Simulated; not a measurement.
## Si$_{53}$B: field-gradient calculation (part 1 of 3)

The run: field-gradient calculation of Si$_{53}$B (defect cell, 54 atoms in the cell). Method and program: DFT, revPBE, plane waves, PAW, spin-polarised.

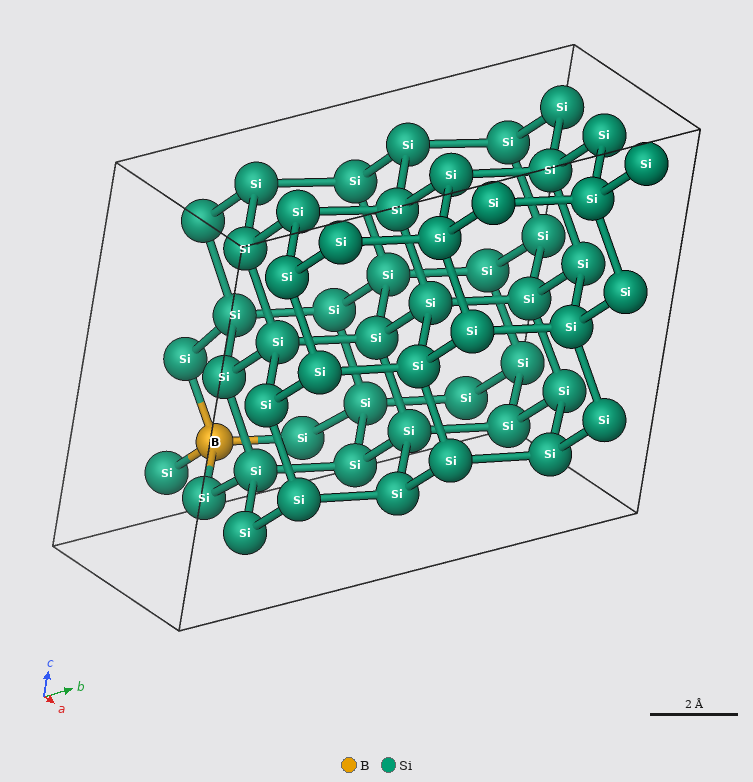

Fig. 1: The input geometry (ball-and-stick view of the cell of the calculation, seen slightly off an axis). An atom can appear more than once, as a periodic image. Near neighbours in the periodic cell (some may lie outside the picture): B has 4 Si at 2.09 Å; Si has 4 Si at 2.35 to 2.39 Å; Si has 1 B at 2.09 Å and 3 Si at 2.39 Å.

### Input file
```yaml
crystal:
  lattice:
    - [0.0, 8.14068, 8.14068]
    - [8.14068, 0.0, 8.14068]
    - [8.14068, 8.14068, 0.0]
  atoms:
    - { symbol: B, position: [0.2500167978, 0.2500167978, 0.2502624196], spin: 1.0 }
    - { symbol: Si, position: [0.2487043885, 0.2487043885, 0.5801292091] }
    - { symbol: Si, position: [0.2487626519, 0.2487626519, 0.9229715997] }
    - { symbol: Si, position: [0.2487136273, 0.5798772221, 0.248912247] }
    - { symbol: Si, position: [0.2496589302, 0.5834584672, 0.5836002101] }
    - { symbol: Si, position: [0.2487231718, 0.5798080327, 0.9229273159] }
    - { symbol: Si, position: [0.2487477853, 0.9227913307, 0.2489407662] }
    - { symbol: Si, position: [0.2486988488, 0.9227111241, 0.5800781932] }
    - { symbol: Si, position: [0.2493557028, 0.9168778724, 0.9171045304] }
    - { symbol: Si, position: [0.5798772221, 0.2487136273, 0.248912247] }
    - { symbol: Si, position: [0.5834584672, 0.2496589302, 0.5836002101] }
    - { symbol: Si, position: [0.5798080327, 0.2487231718, 0.9229273159] }
    - { symbol: Si, position: [0.5834557978, 0.5834557978, 0.249803463] }
    - { symbol: Si, position: [0.5834349887, 0.5834349887, 0.5835844656] }
    - { symbol: Si, position: [0.5828914139, 0.5828914139, 0.9172594272] }
    - { symbol: Si, position: [0.5798547661, 0.9227375794, 0.248894373] }
    - { symbol: Si, position: [0.5828878367, 0.9170912276, 0.5830643069] }
    - { symbol: Si, position: [0.5829050589, 0.9171021076, 0.9172702718] }
    - { symbol: Si, position: [0.9227913307, 0.2487477853, 0.2489407662] }
    - { symbol: Si, position: [0.9227111241, 0.2486988488, 0.5800781932] }
    - { symbol: Si, position: [0.9168778724, 0.2493557028, 0.9171045304] }
    - { symbol: Si, position: [0.9227375794, 0.5798547661, 0.248894373] }
    - { symbol: Si, position: [0.9170912276, 0.5828878367, 0.5830643069] }
    - { symbol: Si, position: [0.9171021076, 0.5829050589, 0.9172702718] }
    - { symbol: Si, position: [0.9168913818, 0.9168913818, 0.2495309026] }
    - { symbol: Si, position: [0.9171003848, 0.9171003848, 0.5830784414] }
    - { symbol: Si, position: [0.9168533736, 0.9168533736, 0.9170917869] }
    - { symbol: Si, position: [0.1758668739, 0.1758668739, 0.1760565904] }
    - { symbol: Si, position: [0.1758128589, 0.1758128589, 0.472766783] }
    - { symbol: Si, position: [0.1671550092, 0.1671550092, 0.833181543] }
    - { symbol: Si, position: [0.1757851134, 0.4725110299, 0.1760416702] }
    - { symbol: Si, position: [0.1677949934, 0.4991336245, 0.4993380154] }
    - { symbol: Si, position: [0.1678104567, 0.4992020264, 0.8339896386] }
    - { symbol: Si, position: [0.1671641919, 0.8329184577, 0.1673790744] }
    - { symbol: Si, position: [0.1678074671, 0.833858621, 0.4993730304] }
    - { symbol: Si, position: [0.1671336177, 0.832834466, 0.8331170246] }
    - { symbol: Si, position: [0.4725110299, 0.1757851134, 0.1760416702] }
    - { symbol: Si, position: [0.4991336245, 0.1677949934, 0.4993380154] }
    - { symbol: Si, position: [0.4992020264, 0.1678104567, 0.8339896386] }
    - { symbol: Si, position: [0.4991531678, 0.4991531678, 0.1679571664] }
    - { symbol: Si, position: [0.4999736756, 0.4999736756, 0.5001088758] }
    - { symbol: Si, position: [0.4991480849, 0.4991480849, 0.8339729738] }
    - { symbol: Si, position: [0.4991957739, 0.8338480437, 0.1679717349] }
    - { symbol: Si, position: [0.4991223886, 0.8338397599, 0.499311737] }
    - { symbol: Si, position: [0.4998077244, 0.8333853538, 0.8335569357] }
    - { symbol: Si, position: [0.8329184577, 0.1671641919, 0.1673790744] }
    - { symbol: Si, position: [0.833858621, 0.1678074671, 0.4993730304] }
    - { symbol: Si, position: [0.832834466, 0.1671336177, 0.8331170246] }
    - { symbol: Si, position: [0.8338480437, 0.4991957739, 0.1679717349] }
    - { symbol: Si, position: [0.8338397599, 0.4991223886, 0.499311737] }
    - { symbol: Si, position: [0.8333853538, 0.4998077244, 0.8335569357] }
    - { symbol: Si, position: [0.832848599, 0.832848599, 0.1673638596] }
    - { symbol: Si, position: [0.8333808435, 0.8333808435, 0.4999933071] }
    - { symbol: Si, position: [0.8333959066, 0.8333959066, 0.8335683418] }
magnetization:
  spin_polarized: true
kpoints:
  mp_grid: { grid: [2, 2, 2] }
scf:
  occupations: { method: fermi_dirac, width: 0.01 }
hamiltonian:
  xc: revpbe
  pseudopotentials: { kind: paw }
output:
  forces: true
  stress: true
  populations: true
  efg: { quadrupole_moments_barn: { B: 0.04059 }, contact_densities: true }
  write_density: true
  write_potential: true
  elf: true
  volumetric_format: npy
```

Hardware: 4 threads of Arm Neoverse V1, 24 GiB of memory available, shared host.

Launch command:
```bash
dft run input.yaml --threads 4 --pin off --max-ram 10240MiB --backend cpu --events-out ev --progress --plain --runs-dir out
```

### What the program printed
```
Engine: dft, aarch64-unknown-linux-gnu
Pseudopotentials: kind: paw
Pseudopotential: B, paw, valence charge 3, recommended cutoff 420 eV (normal), B.paw
Pseudopotential: Si, paw, valence charge 4, recommended cutoff 420 eV (normal), Si.paw
Functional definition: revPBE
  parameter kappa = 1.245
  parameter beta = 0.06672455060314922
  exchange = pbe_x(kappa = kappa, mu = beta*pi^2/3)
  correlation = pbe_c(beta = beta)
Crystal: 54 atoms, lattice volume = 1078.977 Å³
Basis set: ecut = 420 eV, 21187 PW (Γ), exchange–correlation on 160×160×160 points (8 copies of the dense FFT grid, shifted against one another)
Bands: 162, of which v1, the nominal top of the filled ones, is band 108 counted from 1 (107 counted from 0)
Symmetry: 2 space group operations
Space group: Cm (ITA 8), of the structure as read, at distance tolerance 1.0e-4 Å
Magnetic group: BNS 8.32 (UNI 39), of the structure as read, at distance tolerance 1.0e-4 Å
k-points: 6 of 8
Non-local potential: B, projectors of the file, l = 0: 2, l = 1: 2, l = 2: 1
Non-local potential: Si, projectors of the file, l = 0: 2, l = 1: 2, l = 2: 2
PAW form: soft (Blöchl's): semilocal exchange-correlation on the pseudo side does not see the compensation charge
PAW frozen core: B, regenerated for the run's functional, and the local potential with it (the file was generated under x = pbe(κ = 0.804, μ = 0.2195149727645171), c = pbe(β = 0.06672455060314922))
PAW frozen core: Si, regenerated for the run's functional, and the local potential with it (the file was generated under x = pbe(κ = 0.804, μ = 0.2195149727645171), c = pbe(β = 0.06672455060314922))
PAW one-centre angular grid: B, 110 points (default); XC on 64 Gauss nodes
PAW one-centre angular grid: Si, 110 points (default); XC on 64 Gauss nodes
Initial density: superposition of atomic densities (chi_scale 0.1, normalization cell)
Starting moments: Σ|m| = 1 μB on 1 of 54 sites
Initial wavefunctions: pseudopotential atomic-orbital guess
Functional: x = revpbe(κ = 1.245, μ = 0.2195149727645171), c = pbe(β = 0.06672455060314922)
SCF iter   1: F=—  HF=-33975.257016 eV  |F-HF|=—  |Δ(HF+E_count)|=         —  Δρ=2.44e-2 (↑2.30e-2 ↓2.44e-2)  dr2=2.38e1  dr2_m=9.81e-2  M=0.087 μB ∫|m|=0.398 μB  β_m=0.30  ethr=3.10e-3  ⟨swp⟩=6.0  Hψ=8968  notcnv=0  defer=252
preconditioner: auto → Resta (q_TF=auto, 2.085 Å⁻¹)  ε∞=5.3  [insulator: Δε(μ)=0.372 eV  Ē_g=8.028 eV  σ=0.010 eV  W_gap=0.81  n_scr=168 (ndim 8)  ℏωp=16.6 eV  f_vac=0.000  D(μ)=21.57/eV (n_scr^D=136)  ε∞_Penn≈5.3]
spin=Collinear: Resta preconditioning applied to the charge; magnetization (m = ρ↑ − ρ↓) channel mixes plain (no charge-response kernel on spin).
SCF iter   2: F=—  HF=-33973.016054 eV  |F-HF|=—  |Δ(HF+E_count)|=    2.24e0  Δρ=1.78e-2 (↑1.72e-2 ↓1.78e-2)  dr2=1.24e1  dr2_m=5.36e-2  M=0.141 μB ∫|m|=0.344 μB  β_m=0.30  ethr=3.10e-3  ⟨swp⟩=1.8  Hψ=2384  notcnv=0  defer=385
SCF iter   3: F=—  HF=-33970.794745 eV  |F-HF|=—  |Δ(HF+E_count)|=    2.22e0  Δρ=4.77e-3 (↑4.77e-3 ↓3.22e-3)  dr2=9.52e-1  dr2_m=3.19e-2  M=0.218 μB ∫|m|=0.322 μB  β_m=0.30  ethr=3.10e-3  ⟨swp⟩=2.7  Hψ=2526  notcnv=0  defer=385
SCF iter   4: F=—  HF=-33970.777080 eV  |F-HF|=—  |Δ(HF+E_count)|=   1.77e-2  Δρ=2.04e-3 (↑2.04e-3 ↓1.63e-3)  dr2=7.04e-2  dr2_m=1.95e-2  M=0.149 μB ∫|m|=0.263 μB  β_m=0.30  ethr=4.43e-4  ⟨swp⟩=2.2  Hψ=2431  notcnv=0  defer=581
SCF iter   5: F=—  HF=-33970.838780 eV  |F-HF|=—  |Δ(HF+E_count)|=   6.17e-2  Δρ=1.46e-3 (↑1.43e-3 ↓1.46e-3)  dr2=3.14e-2  dr2_m=1.19e-2  M=0.118 μB ∫|m|=0.214 μB  β_m=0.30  ethr=3.28e-5  ⟨swp⟩=2.7  Hψ=2903  notcnv=0  defer=584
SCF iter   6: F=—  HF=-33970.908079 eV  |F-HF|=—  |Δ(HF+E_count)|=   6.93e-2  Δρ=9.12e-4 (↑8.21e-4 ↓9.12e-4)  dr2=2.79e-3  dr2_m=7.20e-3  M=0.105 μB ∫|m|=0.184 μB  β_m=0.30  ethr=1.46e-5  ⟨swp⟩=3.0  Hψ=2784  notcnv=0  defer=584
SCF iter   7: F=—  HF=-33970.914133 eV  |F-HF|=—  |Δ(HF+E_count)|=   6.05e-3  Δρ=7.17e-4 (↑6.47e-4 ↓7.17e-4)  dr2=6.03e-4  dr2_m=4.47e-3  M=0.087 μB ∫|m|=0.153 μB  β_m=0.30  ethr=1.30e-6  ⟨swp⟩=2.0  Hψ=2684  notcnv=0  defer=584
Mixer restart at iter 7: flushing history
spin-set hold released at iteration 7 (site moments contracting): the magnetisation degrees of freedom join the quasi-Newton model from the next iteration; the mixer history was flushed
SCF iter   8: F=—  HF=-33970.917547 eV  |F-HF|=—  |Δ(HF+E_count)|=   3.41e-3  Δρ=5.58e-4 (↑5.17e-4 ↓5.58e-4)  dr2=2.69e-4  dr2_m=2.78e-3  M=0.072 μB ∫|m|=0.128 μB  β_m=0.62  ethr=2.80e-7  ⟨swp⟩=2.0  Hψ=2620  notcnv=0  defer=584
SCF iter   9: F=—  HF=-33970.923374 eV  |F-HF|=—  |Δ(HF+E_count)|=   5.83e-3  Δρ=7.23e-5 (↑7.23e-5 ↓6.84e-5)  dr2=3.72e-6  dr2_m=4.85e-5  M=0.018 μB ∫|m|=0.033 μB  β_m=0.78  ethr=1.25e-7  ⟨swp⟩=3.2  Hψ=3976  notcnv=0  defer=584
SCF iter  10: F=—  HF=-33970.923799 eV  |F-HF|=—  |Δ(HF+E_count)|=   4.25e-4  Δρ=1.75e-5 (↑1.55e-5 ↓1.75e-5)  dr2=1.30e-6  dr2_m=2.56e-6  M=0.007 μB ∫|m|=0.011 μB  β_m=0.89  ethr=1.73e-9  ⟨swp⟩=3.3  Hψ=4376  notcnv=0  defer=584
SCF iter  11: F=—  HF=-33970.923808 eV  |F-HF|=—  |Δ(HF+E_count)|=   9.04e-6  Δρ=3.71e-6 (↑3.50e-6 ↓3.71e-6)  dr2=3.47e-7  dr2_m=1.09e-7  M=0.002 μB ∫|m|=0.003 μB  β_m=0.90  ethr=6.03e-10  ⟨swp⟩=3.1  Hψ=3868  notcnv=0  defer=584
SCF iter  12: F=—  HF=-33970.923808 eV  |F-HF|=—  |Δ(HF+E_count)|=   3.05e-7  Δρ=1.49e-6 (↑1.43e-6 ↓1.49e-6)  dr2=2.58e-8  dr2_m=1.91e-8  M=0.001 μB ∫|m|=0.001 μB  β_m=0.95  ethr=4.65e-11  ⟨swp⟩=20.6  Hψ=17742  notcnv=0
SCF iter  13: F=—  HF=-33970.923808 eV  |F-HF|=—  |Δ(HF+E_count)|=   5.72e-8  Δρ=5.41e-7 (↑4.92e-7 ↓5.41e-7)  dr2=6.28e-9  dr2_m=2.26e-9  M=0.000 μB ∫|m|=0.000 μB  β_m=0.98  ethr=1.20e-11  ⟨swp⟩=7.8  Hψ=9509  notcnv=0
SCF iter  14: F=-33970.923808 eV  HF=-33970.923808 eV  |F-HF|=5.09e-11  |Δ(HF+E_count)|=   6.00e-9  Δρ=1.38e-7 (↑1.38e-7 ↓1.31e-7)  dr2=3.12e-10  dr2_m=1.66e-10  M=0.000 μB ∫|m|=0.000 μB  ethr=2.92e-12  ⟨swp⟩=7.0  Hψ=8640  notcnv=0
SCF 1 converged in 14 iterations: F = -33970.923808 eV  dr2 = 3.12e-10
  greatest PAW one-centre occupation: 0.633 electrons in one spin orbital (limit 2), on the Si atom at site 12 (counted from 0), in its partial waves of l = 0
```

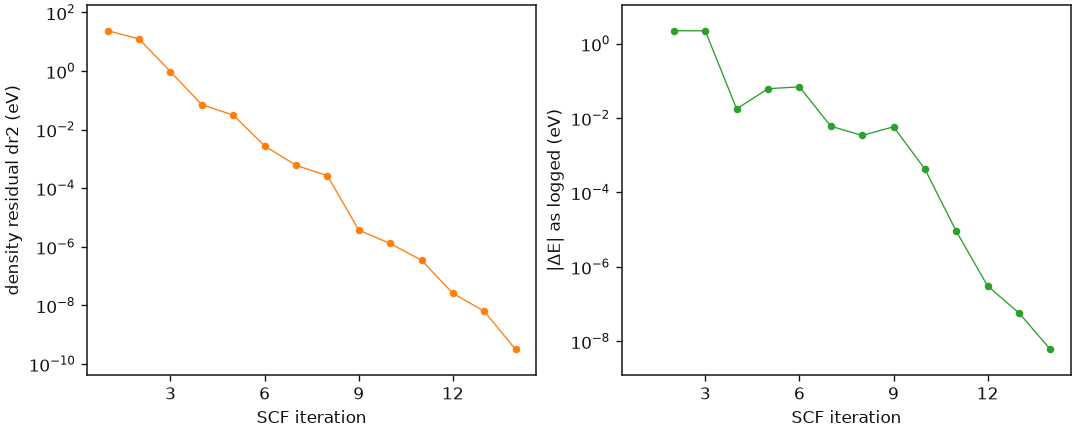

Fig. 2: Convergence of the self-consistent field: density residual dr2 and size of the energy change against the SCF iteration. The residual falls at every step.

```
WARN: the starting moments were not kept: the SCF closed with an absolute magnetisation of 1.2e-4 μB, where they sum to 1 μB in size (1 site). That is at most 0.1 of that sum. Measured as dr2_m measures the in/out step, that magnetisation stands 1.0e-10 eV from none, at or under the dr2_threshold of 1.0e-7 eV: it is no larger than a step whose dr2_m would equal this threshold. The system may hold no moment; this SCF shows only that its start led to no more than that. To try another start: raise the starting moments (crystal.atoms[].spin, magnetization.per_species, magnetization.initial_magnetization, or on a non-collinear deck that types none of these the spinor_matrix: blocks that start its atoms; where the total moment is fixed, keep their sum and leave initial_magnetization as it is; typed ones take the place of any that the run laid by itself, positive ones on a crystal's lanthanoids without a Hubbard term where scf.initial_density.shell_occupations: [] is typed) or, if the notice of its spin-set hold's release reads "site moments contracting" or "site moments show no strong build", lengthen the hold (scf.mixing.spin_hold: { on: { confirm: 4 } }). Each may lead to a state that holds a moment. A second SCF, from the converged charge density, with the starting moments and any scf.initial_density.shell_occupations laid on it anew, would have followed, and was not run: the deck does not ask for one (magnetization.retry_lost_moments is false, the default). To let it run, set magnetization.retry_lost_moments: true and run the deck again, where that key's refused combinations let it; where memory then withholds it, that run's warning says so.
SCF converged after 14 iterations
Magnetization: 0.0001 μB (107.5000 up, 107.5000 down)
Absolute magnetization: 0.0001 μB (∫|ρ↑−ρ↓|, with the PAW one-centre terms)
Spin contamination: 0.0000 ħ² per cell (⟨S²⟩ above its minimum at these occupations)
Per-site moments (μB) at R_I (Å): [(-1.13014925243157e-6, 0.8627259002628712), (1.1136644197100258e-6, 0.971284547505249), (8.302192111880282e-7, 0.9713477924153204), (1.1089847993325211e-6, 0.9712744618033194), (2.3267756334133367e-6, 0.9706004246401799), (9.941028195729328e-7, 0.9712890393542736), (8.318753741191442e-7, 0.9713155984297602), (1.001413052322195e-6, 0.9712758360593096), (1.8190352382345256e-7, 0.970373375747173), (1.1089847993312552e-6, 0.9712744618033194), (2.32677563340975e-6, 0.9706004246401799), (9.941028195651094e-7, 0.9712890393542736), (2.3208567236831604e-6, 0.970564227631549), (2.43251070080008e-6, 0.9709100162523762), (1.3428702377618208e-6, 0.9712966627736352), (9.945201011033344e-7, 0.9712545901832023), (1.346528667199138e-6, 0.971291601627755), (1.168115051820847e-6, 0.9712846722803675), (8.318753741260591e-7, 0.9713155984297602), (1.0014130523278417e-6, 0.9712758360593096), (1.8190352382049562e-7, 0.970373375747173), (9.94520101106598e-7, 0.9712545901832023), (1.3465286672000832e-6, 0.971291601627755), (1.1681150518151334e-6, 0.9712846722803675), (1.8163494609512025e-7, 0.9703730301627), (1.1717674577607562e-6, 0.9712810095871365), (1.3422144757663703e-7, 0.9704466309024434), (1.9610224890217515e-6, 0.8627701431344892), (1.8801428373961752e-6, 0.8627650863115427), (9.360927466269685e-7, 0.9704677421316532), (1.8790696252787865e-6, 0.8627259002628712), (1.1937584439707487e-6, 0.9711514262698372), (1.0712601767097723e-6, 0.9709126357898992), (9.387426768078592e-7, 0.9704519324557302), (1.076122666748114e-6, 0.9709542623980855), (7.839594011046443e-7, 0.970373375747173), (1.8790696252767765e-6, 0.8627259002628712), (1.193758443949636e-6, 0.9711514262698372), (1.0712601766939955e-6, 0.9709126357898992), (1.1943056972373017e-6, 0.9711541789787592), (1.047236904118043e-6, 0.970564227631549), (9.562105339348466e-7, 0.9709100162523762), (1.0776934266458344e-6, 0.9709240627030341), (9.625860483772118e-7, 0.9709730989345083), (3.7148564284127525e-8, 0.9711326832619052), (9.387426767803925e-7, 0.9704519324557302), (1.0761226667223732e-6, 0.9709542623980855), (7.839594010784656e-7, 0.970373375747173), (1.0776934266291383e-6, 0.9709240627030341), (9.625860483597795e-7, 0.9709730989345083), (3.7148564273078496e-8, 0.9711326832619052), (7.865818750673246e-7, 0.9703730301627), (4.124249833171453e-8, 0.9711729076243363), (-5.536838392749541e-8, 0.9710797469746946)]
```

The run behind this (54 atoms in its input) took 2 min of wall time on 4 threads of Arm Neoverse V1. The machine was shared, and the program was a development build.
